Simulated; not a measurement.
**Single-point calculation of Li2HfF6**

- system: Li2HfF6 (9 atoms in the cell)
- method: DFT, r2SCAN, plane waves, PAW, no spin polarisation

The structure derives from an entry of the Crystallography Open Database. The geometry comes from this level: r2SCAN. It belongs to a series of runs on one base structure; here: own cell. Figures and captions count atoms from 1; the log counts them from 0 in places.

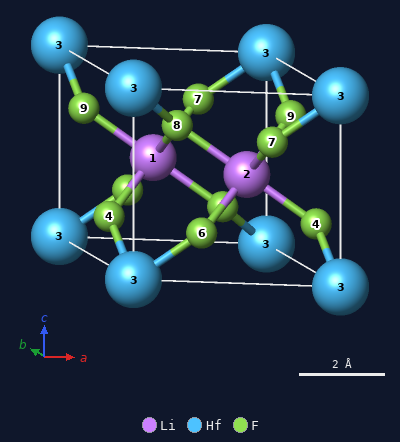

Fig. 1: The input geometry (ball-and-stick view of the cell of the calculation, seen slightly off an axis; atoms are numbered from 1 in the order of the input). An atom can appear more than once, as a periodic image. Near neighbours in the periodic cell (some may lie outside the picture): Li has 6 F at 2.01 Å; Hf has 6 F at 2.01 Å; F has 1 Hf at 2.01 Å and 2 Li at 2.01 Å.

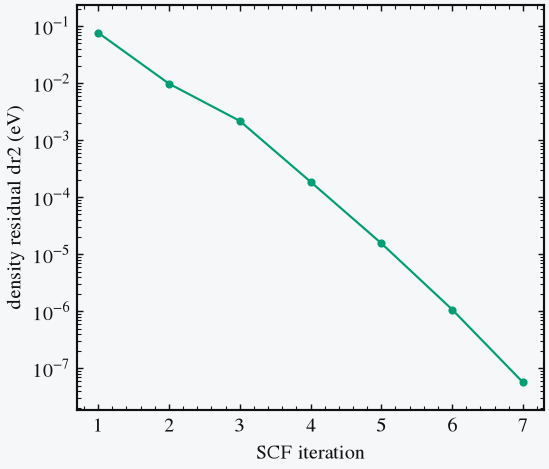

Fig. 2: Convergence of the self-consistent field: density residual dr2 against the SCF iteration. The residual falls at every step.

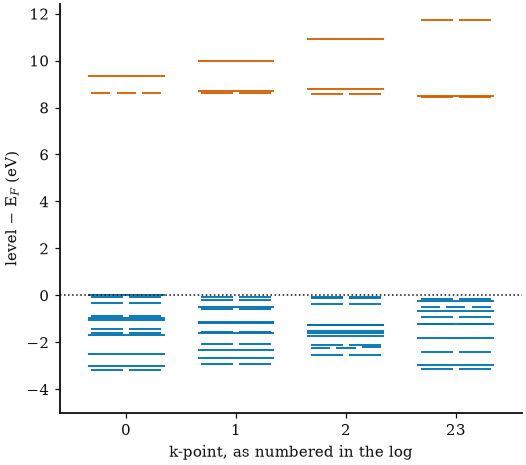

Fig. 3: Kohn–Sham levels near the Fermi level (dotted) at the few k-points that the log prints; levels within 0.02 eV of each other stand side by side. Among these points the highest filled and lowest empty levels are 8.45 eV apart; the gap on the full mesh, 8.30 eV, has an edge at a point that isn't printed.

The input and output of the run follow.

**Input**
```yaml
crystal:
  lattice:
    - [4.9424504533, 0.0, 0.0]
    - [-2.4712252266, 4.2802876495, 0.0]
    - [0.0, 0.0, 4.6200614988]
  atoms:
    - { symbol: Li, position: [0.3333333333, 0.6666666667, 0.5] }
    - { symbol: Li, position: [0.6666666667, 0.3333333333, 0.5] }
    - { symbol: Hf, position: [0.0, 0.0, 0.0] }
    - { symbol: F, position: [0.0, 0.3292193674, 0.2558665111] }
    - { symbol: F, position: [0.6707806326, 0.6707806326, 0.2558665111] }
    - { symbol: F, position: [0.3292193674, 0.0, 0.2558665111] }
    - { symbol: F, position: [0.6707806326, 0.0, 0.7441334889] }
    - { symbol: F, position: [0.3292193674, 0.3292193674, 0.7441334889] }
    - { symbol: F, position: [0.0, 0.6707806326, 0.7441334889] }
kpoints:
  mp_grid: { grid: [6, 6, 4] }
hamiltonian:
  xc: r2scan
scf:
  occupations: { method: fixed }
  n_extra_bands: 6
output:
  forces: true
  stress: true
  eigenvalues: true
```

Command:
```bash
dft run input.yaml --threads 2 --pin off --max-ram 3686MiB --backend cpu --events-out ev --progress --plain --runs-dir out
```

**What the program printed**
```
scf.n_extra_bands = 6 over 37 filled bands (N_el = 74.0): the run solves 43 bands
Engine: dft, aarch64-unknown-linux-gnu
Pseudopotentials: kind: paw
Pseudopotential: Li, paw, valence charge 3, recommended cutoff 500 eV (meta_gga), Li.paw
Pseudopotential: Hf, paw, valence charge 26, recommended cutoff 500 eV (meta_gga), Hf.paw
Pseudopotential: F, paw, valence charge 7, recommended cutoff 500 eV (meta_gga), F.paw
Functional definition: r2SCAN
  parameter k0 = 0.174
  parameter k1 = 0.065
  parameter a1 = 4.9479
  exchange = r2scan_x(k0 = k0, k1 = k1, a1 = a1)
  correlation = r2scan_c
Crystal: 9 atoms, lattice volume = 97.738 Å³
Basis set: ecut = 500 eV, 2459 PW (Γ), exchange–correlation on 160×160×144 points (64 copies of the dense FFT grid, shifted against one another)
Bands: 43, of which v1, the nominal top of the filled ones, is band 37 counted from 1 (36 counted from 0)
Symmetry: 12 space group operations
Space group: P-31m (ITA 162), of the structure as read, at distance tolerance 4.6e-5 Å
k-points: 24 of 144
Non-local potential: Li, projectors of the file, l = 0: 3, l = 1: 2, l = 2: 1
Non-local potential: Hf, projectors of the file, l = 0: 3, l = 1: 2, l = 2: 2, l = 3: 3
Non-local potential: F, projectors of the file, l = 0: 2, l = 1: 2, l = 2: 1
PAW form: soft (Blöchl's): semilocal exchange-correlation on the pseudo side does not see the compensation charge
PAW frozen core: Hf, regenerated for the run's functional (the file was generated under x = pbe(κ = 0.804, μ = 0.2195149727645171), c = pbe(β = 0.06672455060314922))
PAW frozen core: F, regenerated for the run's functional (the file was generated under x = pbe(κ = 0.804, μ = 0.2195149727645171), c = pbe(β = 0.06672455060314922))
PAW one-centre angular grid: Li, 302 points (default); XC on 327 of its mesh's 2665 points in the sphere
PAW one-centre angular grid: Hf, 974 points (default); XC on 160 Gauss nodes
PAW one-centre angular grid: F, 302 points (default); XC on 160 Gauss nodes
Initial density: superposition of atomic densities (neutral atoms: chi_scale 0, normalization atom), corrected by the library's trained network
Initial wavefunctions: pseudopotential atomic-orbital guess
Functional: x = r2scan, c = r2scan; τ floored in thin density (d = 2e-4 eV/Å³)
SCF iter   1: F=—  HF=-21017.765764 eV  |F-HF|=—  |Δ(HF+E_count)|=         —  Δρ=9.23e-3  dr2=7.65e-2  dr2_τ=2.84e-1  ethr=1.77e-3  ⟨swp⟩=4.0  Hψ=3237  notcnv=0  defer=72
preconditioner: auto → Resta (q_TF=auto, 2.605 Å⁻¹)  ε∞=3.6  [insulator: Δε(μ)=8.540 eV  Ē_g=19.158 eV  n_scr=26 (ndim 8)  ℏωp=31.0 eV  f_vac=0.075  ε∞_Penn≈3.6]
SCF iter   2: F=—  HF=-21017.871382 eV  |F-HF|=—  |Δ(HF+E_count)|=   1.06e-1  Δρ=4.10e-3  dr2=9.79e-3  dr2_τ=2.63e-3  ethr=1.03e-4  ⟨swp⟩=2.0  Hψ=2179  notcnv=0  defer=79
SCF iter   3: F=—  HF=-21017.871829 eV  |F-HF|=—  |Δ(HF+E_count)|=   4.47e-4  Δρ=2.21e-3  dr2=2.18e-3  dr2_τ=4.39e-4  ethr=1.32e-5  ⟨swp⟩=2.0  Hψ=1641  notcnv=0  defer=94
SCF iter   4: F=—  HF=-21017.871794 eV  |F-HF|=—  |Δ(HF+E_count)|=   3.48e-5  Δρ=4.32e-4  dr2=1.87e-4  dr2_τ=3.76e-5  ethr=2.95e-6  ⟨swp⟩=2.0  Hψ=1929  notcnv=0  defer=94
SCF iter   5: F=—  HF=-21017.871729 eV  |F-HF|=—  |Δ(HF+E_count)|=   6.49e-5  Δρ=1.61e-4  dr2=1.56e-5  dr2_τ=2.95e-6  ethr=2.53e-7  ⟨swp⟩=2.0  Hψ=1881  notcnv=0  defer=78
SCF iter   6: F=—  HF=-21017.871730 eV  |F-HF|=—  |Δ(HF+E_count)|=   7.10e-7  Δρ=3.64e-5  dr2=1.08e-6  dr2_τ=2.08e-7  ethr=2.11e-8  ⟨swp⟩=2.0  Hψ=1700  notcnv=0  defer=42
SCF iter   7: F=-21017.871730 eV  HF=-21017.871730 eV  |F-HF|=1.93e-8  |Δ(HF+E_count)|=   6.71e-8  Δρ=7.52e-6  dr2=5.72e-8  dr2_τ=4.19e-9  ethr=1.35e-10  ⟨swp⟩=8.5  Hψ=4964  notcnv=0
SCF 1 converged in 7 iterations: F = -21017.871730 eV  dr2 = 5.72e-8
  greatest PAW one-centre occupation: 0.999 electrons in one spin orbital (limit 2), on the Li atom at site 1 (counted from 0), in its partial waves of l = 0
SCF converged after 7 iterations
Free energy (F): -21017.871730 eV
Harris-Foulkes:  -21017.871730 eV  (|F-HF|=1.93e-8)
Internal energy: -21017.871730 eV  (E = F + TS)
E sigma→0 (E₀):  -21017.871730 eV
Fermi energy:    2.639498 eV
--- Per-component energies (eV) ---
  E_band       = -678.664297
  E_kinetic    = 1713.000454
  E_local      = -10704.449980  (includes V_loc(G=0)·N_el)
  E_nonlocal   = -876.191632
  E_hartree    = 4583.752985
  E_xc         = -780.613635
  E_vxc        = -1021.778095  (∫ρ·V_xc dr)
  E_paw        = -8213.656871  (= ΣΔE_a)
  E_vpaw       = 975.406895  (= ΣTr[D̂ρ^β])
  E_aug_tail   = 0.005872  (compensation charges beyond the density's cutoff)
  E_vtau       = 67.827468  (kinetic-family band-sum trace: ∫τ·v_τ [+ j·A + Jᵃ·Aᵃ] dr)
  E_ewald      = -6739.852095
  E_core_change = 0.133173  (= ΣΔE_core)
  E_smearing   = -0.000000  (= −TS)
  E_closure    = 0.000000  (closes the sum)
  Σ components = -21017.871730   (vs F -21017.871730, Δ=0.00e0)
--- Forces (eV/Å), atoms counted from 1 ---
  atom   1  Li     0.00000000    -0.00000000     0.00000000
  atom   2  Li     0.00000000     0.00000000    -0.00000000
  atom   3  Hf     0.00000000    -0.00000000     0.00000000
  atom   4  F     -0.00001959     0.00003394     0.00003690
  atom   5  F     -0.00001959    -0.00003394     0.00003690
  atom   6  F      0.00003919    -0.00000000     0.00003690
  atom   7  F     -0.00003919     0.00000000    -0.00003690
  atom   8  F      0.00001959     0.00003394    -0.00003690
  atom   9  F      0.00001959    -0.00003394    -0.00003690
  max |Σ_I F_I| component: 1.01e-18 eV/Å
--- Stress (GPa, compression-positive) ---
       -0.003575      -0.000000       0.000000
        0.000000      -0.003575       0.000000
        0.000000       0.000000      -0.003128
  P = ⅓ Tr σ = -0.0034 GPa (-0.034 kbar)
--- Band table (eV; the first three rows and the last of 24) ---
  k-point 0: bands = ["-57.5958", "-38.8437", "-38.8174", "-25.8915", "-25.8864", "-25.8864", "-18.7772", "-18.2971", "-18.2971", "-17.7403", "-17.6699", "-17.6699", "-5.8894", "-5.8836", "-5.8836", "-5.8832", "-5.8720", "-5.8720", "-5.8685", "-0.5219", "-0.5219", "-0.3770", "0.1321", "0.9523", "1.0398", "1.0398", "1.2215", "1.2215", "1.5843", "1.6513", "1.7422", "1.7422", "2.3283", "2.3283", "2.5667", "2.5667", "2.6395", "11.2561", "11.2715", "11.2715", "11.9927", "15.0952", "15.0952"]
  k-point 1: bands = ["-57.5958", "-38.8437", "-38.8174", "-25.8985", "-25.8850", "-25.8850", "-18.6718", "-18.3021", "-18.3021", "-17.8479", "-17.6693", "-17.6693", "-5.8947", "-5.8841", "-5.8841", "-5.8831", "-5.8715", "-5.8715", "-5.8700", "-0.2885", "-0.2885", "-0.0465", "0.3302", "0.5533", "0.5533", "1.0189", "1.0926", "1.0926", "1.4649", "1.5048", "2.0377", "2.0377", "2.1349", "2.4596", "2.4596", "2.5467", "2.5467", "11.2379", "11.2379", "11.3390", "12.6209", "15.3742", "15.3742"]
  k-point 2: bands = ["-57.5957", "-38.8437", "-38.8174", "-25.9055", "-25.8837", "-25.8837", "-18.5273", "-18.3072", "-18.3072", "-17.9945", "-17.6688", "-17.6688", "-5.9002", "-5.8848", "-5.8848", "-5.8830", "-5.8710", "-5.8707", "-5.8707", "0.1102", "0.1102", "0.4063", "0.4063", "0.4166", "0.5278", "0.5278", "0.9039", "1.0491", "1.1198", "1.3642", "1.3910", "2.2620", "2.2620", "2.5392", "2.5392", "2.5832", "2.5832", "11.2029", "11.2029", "11.4278", "13.5718", "15.1289", "15.6863"]
  k-point 23: bands = ["-57.5957", "-38.8305", "-38.8305", "-25.8955", "-25.8955", "-25.8926", "-18.4253", "-18.4034", "-18.4034", "-17.7717", "-17.7717", "-17.6586", "-5.8907", "-5.8907", "-5.8883", "-5.8808", "-5.8722", "-5.8722", "-5.8704", "-0.4860", "-0.4860", "-0.3118", "0.2353", "0.2353", "0.8039", "1.4071", "1.4071", "1.4329", "1.7307", "1.7307", "1.9556", "2.1230", "2.1235", "2.1235", "2.4113", "2.4865", "2.4865", "11.0846", "11.0846", "11.1249", "14.3830", "14.3830", "15.1343"]
```

**Key numbers**

```csv
quantity,value
outcome,converged
space group (tolerance 0.01 Å),P-31m (162)
electrons treated,74
free energy,−21017.8717 eV
Fermi energy,2.639 eV
gap on the k-point mesh,8.30 eV
pressure,0.00 GPa
largest force (length of the vector),under 0.001 eV/Å
hardware,"2 threads of Arm Neoverse V1, 24 GiB of memory available, shared host"
wall time,8.5 s (CPU time 17 s)
peak memory,0.67 GiB
```

**Remarks**

Spin–orbit coupling is left out, which matters for Hf.
